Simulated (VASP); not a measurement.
# Single-point calculation at one volume of an equation of state, with input and output: InP

- system: InP (2 atoms in the cell)
- method: Kohn-Sham DFT of a periodic cell, PBEsol, VASP PAW PBE potentials, recommended, no spin polarisation (VASP 6.6.1)

The structure derives from a Materials Project entry. Its volume is 0.97 times that of the source entry. It belongs to a series of runs on one base structure; here: grid = ENCUT=300 k=3x3x3 ISMEAR=0 SIGMA=0.05 PREC=Accurate EDIFF=1e-06 LREAL=False ADDGRID=False LASPH=True; volume scaled by 0.97.

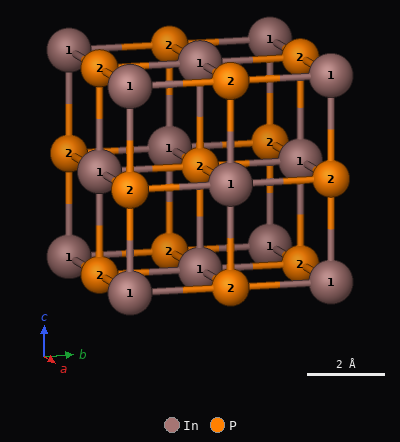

**Figure 1.** The input geometry (ball-and-stick view of the cell 4 times as large as that of the calculation, set on its symmetry axes, seen slightly off an axis; atoms are numbered from 1 in the order of the input).

## INCAR
```
PREC = Accurate
ENCUT = 300
EDIFF = 1E-6
ISMEAR = 0
SIGMA = 0.05
LREAL = F
LASPH = T
NELM = 100
ALGO = Normal
ISIF = 2
LWAVE = F
LCHARG = F
GGA = PS
ADDGRID = F
```

## KPOINTS
```
Automatic mesh
0
Gamma
  3 3 3
```

## POSCAR
```
InP
1.0
    0.0000000000      2.7408640675      2.7408640675
    2.7408640675      0.0000000000      2.7408640675
    2.7408640675      2.7408640675      0.0000000000
In P
1 1
Direct
    0.0000000000      0.0000000000      0.0000000000
    0.5000000000      0.5000000000      0.5000000000
```

Launched with:
```bash
cat potpaw_PBE.64/In_d/POTCAR potpaw_PBE.64/P/POTCAR > POTCAR
mpirun -np 1 vasp_std > vasp.out
```

## OSZICAR
```
N       E                     dE             d eps       ncg     rms          rms(c)
DAV:   1     0.896661303004E+02    0.89666E+02   -0.65364E+03   104   0.111E+03
DAV:   2    -0.355293551865E+01   -0.93219E+02   -0.90840E+02   114   0.272E+02
DAV:   3    -0.832315295587E+01   -0.47702E+01   -0.45062E+01   134   0.665E+01
DAV:   4    -0.844246068503E+01   -0.11931E+00   -0.11849E+00   124   0.101E+01
DAV:   5    -0.845006481279E+01   -0.76041E-02   -0.76016E-02   155   0.246E+00    0.474E+00
DAV:   6    -0.819431589536E+01    0.25575E+00   -0.47986E-01   145   0.139E+01    0.269E+00
DAV:   7    -0.817312847215E+01    0.21187E-01   -0.11908E-01   137   0.409E+00    0.101E+00
DAV:   8    -0.817161085840E+01    0.15176E-02   -0.10158E-02   150   0.161E+00    0.179E-01
DAV:   9    -0.817156652381E+01    0.44335E-04   -0.75479E-04   147   0.544E-01    0.917E-02
DAV:  10    -0.817158089871E+01   -0.14375E-04   -0.59244E-05   148   0.686E-02    0.505E-02
DAV:  11    -0.817158625311E+01   -0.53544E-05   -0.19249E-05   119   0.608E-02    0.250E-02
DAV:  12    -0.817158584867E+01    0.40443E-06   -0.31723E-06   129   0.138E-02
   1 F= -.81715858E+01 E0= -.81636412E+01  d E =-.158893E-01
```

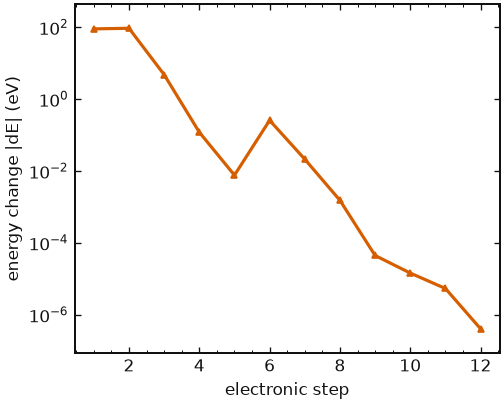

**Figure 2.** Convergence of the self-consistent field: energy change |dE| against the electronic step. It takes 12 electronic steps. The density is held fixed in the first few steps, and dE rises again when its update begins.

## Parts of OUTCAR
```
PREC = Accurate
   ENCUT = 300
   EDIFF = 1E-6
   ISMEAR = 0
   LREAL = F
   LASPH = T
   NELM = 100
   ISIF = 2
   GGA = PS

 Found      4 irreducible k-points:

 Following reciprocal coordinates:
            Coordinates               Weight
  0.000000  0.000000  0.000000      1.000000
  0.333333  0.000000  0.000000      8.000000
  0.333333  0.333333  0.000000      6.000000
 -0.333333  0.333333  0.000000     12.000000
   k-points           NKPTS =      4   k-points in BZ     NKDIM =      4   number of bands    NBANDS=     13
   number of dos      NEDOS =    301   number of ions     NIONS =      2
   total plane-waves  NPLWV =  13824
   dimension x,y,z NGX =    24 NGY =   24 NGZ =   24
   dimension x,y,z NGXF=    48 NGYF=   48 NGZF=   48
   ions per type =               1   1
   NGX,Y,Z   is equivalent  to a cutoff of  10.29, 10.29, 10.29 a.u.
   NGXF,Y,Z  is equivalent  to a cutoff of  20.59, 20.59, 20.59 a.u.
 SYSTEM =  unknown system
   PREC   = accura    normal or accurate (medium, high low for compatibility)
   ISTART =      0    job   : 0-new  1-cont  2-samecut
   ICHARG =      2    charge: 1-file 2-atom 10-const
   ISPIN  =      1    spin polarized calculation?
   LNONCOLLINEAR =      F non collinear calculations
   LSORBIT =      F    spin-orbit coupling
   LASPH  =      T    aspherical Exc in radial PAW
   ENCUT  =  300.0 eV  22.05 Ry    4.70 a.u.   5.47  5.47  5.47*2*pi/ulx,y,z
   NELM   =    100;   NELMIN=  2; NELMDL= -5     # of ELM steps
   EDIFF  = 0.1E-05   stopping-criterion for ELM
   LREAL  =      F    real-space projection
   EDIFFG = 0.1E-04   stopping-criterion for IOM
   NSW    =      0    number of steps for IOM
   IBRION =     -1    ionic relax: 0-MD 1-quasi-New 2-CG
   NFREE  =      0    steps in history (QN), initial steepest desc. (CG)
   ISIF   =      2    stress and relaxation
   ISYM   =      2    0-nonsym 1-usesym 2-fastsym
   POTIM  = 0.5000    time-step for ionic-motion
   TEBEG  =    0.0;   TEEND  =   0.0 temperature during run
   PSTRESS=    0.0 pullay stress
   NELECT =      18.0000    total number of electrons
   NUPDOWN=      -1.0000    fix difference up-down
   EMIN   =  10.00;   EMAX   =-10.00  energy-range for DOS
   EFERMI =   0.00;   METHOD = LEGACY
   ISMEAR =     0;   SIGMA  =   0.05  broadening in eV -4-tet -1-fermi 0-gaus
   EFERMI_NEDOS =   21; number of points for ismear=-14 and -15
   IALGO  =     38    algorithm
   IMIX   =      4    mixing-type and parameters
     AMIX     =   0.40;   BMIX     =  1.00
     AMIX_MAG =   1.60;   BMIX_MAG =  1.00
  volume/ion in A,a.u.               =      20.59       138.95
  Fermi-wavevector in a.u.,A,eV,Ry     =   1.242419  2.347832 21.002029  1.543606
  Thomas-Fermi vector in A             =   2.376775
   LORBIT       =      0    0 simple, 1 ext, 2 COOP (PROOUT), +10 PAW based schemes
   GGA     = PS    functional components
   LHFCALC =     F    Hartree Fock is set to
   AEXX    =    0.0000 exact exchange contribution
   IVDW    =     0    specifies the selected vdW correction
   LEPSILON=     F    determine dielectric tensor
   LRPA    =     F    only Hartree local field effects (RPA)
 non-spin polarized calculation
 Gauss-broadening in eV      SIGMA  =   0.05
  energy-cutoff  :      300.00
  volume of cell :       41.18
 maximum number of plane-waves:       531
 NGX is ok and might be reduce to    24
   NGX = 11   NGY = 11   NGZ = 11

 number of electron      18.0000014 magnetization

 Free energy of the ion-electron system (eV)
  ---------------------------------------------------
  ext. energy  EPLUGINS =         0.00000000
  ---------------------------------------------------
  free energy    TOTEN  =        -8.17158585 eV

  energy without entropy =       -8.15569657  energy(sigma->0) =       -8.16364121

 E-fermi :   7.3496     XC(G=0): -10.6676     alpha+bet :-13.5697

 val. band max:        7.3383826190   @ k =   0.3333   0.0000   0.0000
 cond. band min:       8.0714705365   @ k =   0.0000   0.0000   0.0000
 fundamental gap:      0.7330879175
 Fermi energy:         7.3496481600

 k-point     1 :       0.0000    0.0000    0.0000
  band No.  band energies     occupation
      1      -6.8028      2.00000
      2      -6.8028      2.00000
      3      -6.7855      2.00000
      4      -6.7855      2.00000
      5      -6.7855      2.00000
      6      -4.9167      2.00000
      7       7.0546      2.00000
      8       7.0546      2.00000
      9       7.0546      2.00000
     10       8.0715      0.00000
     11      14.4022      0.00000
     12      14.4022      0.00000
     13      14.4022      0.00000

 k-point     2 :       0.3333    0.0000    0.0000
  band No.  band energies     occupation
      1      -6.8554      2.00000
      2      -6.8554      2.00000
      3      -6.7953      2.00000
      4      -6.7139      2.00000
      5      -6.7139      2.00000
      6      -3.5651      2.00000
      7       1.9533      2.00000
      8       7.3384      1.25000
      9       7.3384      1.25000
     10      10.0387      0.00000
     11      11.4845      0.00000
     12      11.4845      0.00000
     13      12.8075      0.00000

 k-point     3 :       0.3333    0.3333    0.0000
  band No.  band energies     occupation
      1      -7.0532      2.00000
      2      -6.8326      2.00000
      3      -6.7614      2.00000
      4      -6.6895      2.00000
      5      -6.6895      2.00000
      6      -2.9055      2.00000
      7       3.4283      2.00000
      8       5.3507      2.00000
      9       5.3507      2.00000
     10       6.4199      2.00000
     11      11.4888      0.00000
     12      15.5105      0.00000
     13      15.9535      0.00000

 k-point     4 :      -0.3333    0.3333    0.0000
  band No.  band energies     occupation
      1      -7.0204      2.00000
      2      -6.8167      2.00000
      3      -6.7758      2.00000
      4      -6.7228      2.00000
      5      -6.6843      2.00000
      6      -1.8258      2.00000
      7       1.6782      2.00000
      8       3.1875      2.00000
      9       6.0896      2.00000
     10       8.1582      0.00000
     11      13.2617      0.00000
     12      13.3418      0.00000
     13      15.0710      0.00000

------------------------ aborting loop because EDIFF is reached ----------------------------------------

  FORCE on cell =-STRESS in cart. coord.  units (eV):
  Direction    XX          YY          ZZ          XY          YZ          ZX
  --------------------------------------------------------------------------------------
  -------------------------------------------------------------------------------------
  Total        0.1078510      0.1078510      0.1078510     -0.0000000      0.0000000     -0.0000000
  in kB        4.1960653      4.1960653      4.1960653     -0.0000000      0.0000000     -0.0000000
  external PRESSURE =       4.1960653 kB  Pullay stress =       0.0000000 kB

 VOLUME and BASIS-vectors are now :
 -----------------------------------------------------------------------------
  energy-cutoff  :      300.00
  volume of cell :       41.18
      direct lattice vectors                 reciprocal lattice vectors
     0.000000000  2.740864068  2.740864068    -0.182424224  0.182424224  0.182424224
     2.740864068  0.000000000  2.740864068     0.182424224 -0.182424224  0.182424224
     2.740864068  2.740864068  0.000000000     0.182424224  0.182424224 -0.182424224

 POSITION                                       TOTAL-FORCE (eV/Angst)
 -----------------------------------------------------------------------------------
      0.00000      0.00000      0.00000        -0.000000      0.000000      0.000000
      2.74086      2.74086      2.74086         0.000000      0.000000      0.000000
 -----------------------------------------------------------------------------------
    total drift:                                0.000000     -0.000000     -0.000000

  FREE ENERGIE OF THE ION-ELECTRON SYSTEM (eV)
  ---------------------------------------------------
  free  energy   TOTEN  =        -8.1715858487 eV

  energy  without entropy=       -8.1556965730  energy(sigma->0) =       -8.16364121
```

## CONTCAR
```
InP
   1.00000000000000
     0.0000000000000000    2.7408640675000000    2.7408640675000000
     2.7408640675000000    0.0000000000000000    2.7408640675000000
     2.7408640675000000    2.7408640675000000    0.0000000000000000
  In              P
     1     1
Direct
     0.0000000000000000    0.0000000000000000    0.0000000000000000
     0.5000000000000000    0.5000000000000000    0.5000000000000000

  0.00000000E+00  0.00000000E+00  0.00000000E+00
  0.00000000E+00  0.00000000E+00  0.00000000E+00
```

## Summary

```tsv
quantity	value
outcome	converged
space group (tolerance 0.01 Å)	Fm-3m (225)
electrons treated	18
free energy	−8.1716 eV
Fermi energy	7.350 eV
gap on the k-point mesh	none (metallic)
pressure	0.42 GPa
largest force (length of the vector)	under 0.001 eV/Å
hardware	1 thread of Intel Xeon (Sapphire Rapids), 360 GiB of memory available, shared host
wall time	4 s
peak memory	0.12 GiB
```

## Notes

Settings chosen away from the usual ones: grid = ENCUT=300 k=3x3x3 ISMEAR=0 SIGMA=0.05 PREC=Accurate EDIFF=1e-06 LREAL=False ADDGRID=False LASPH=True; volume scaled by 0.97. The settings depart from the standard set-up of this series, which can bear on the numbers.
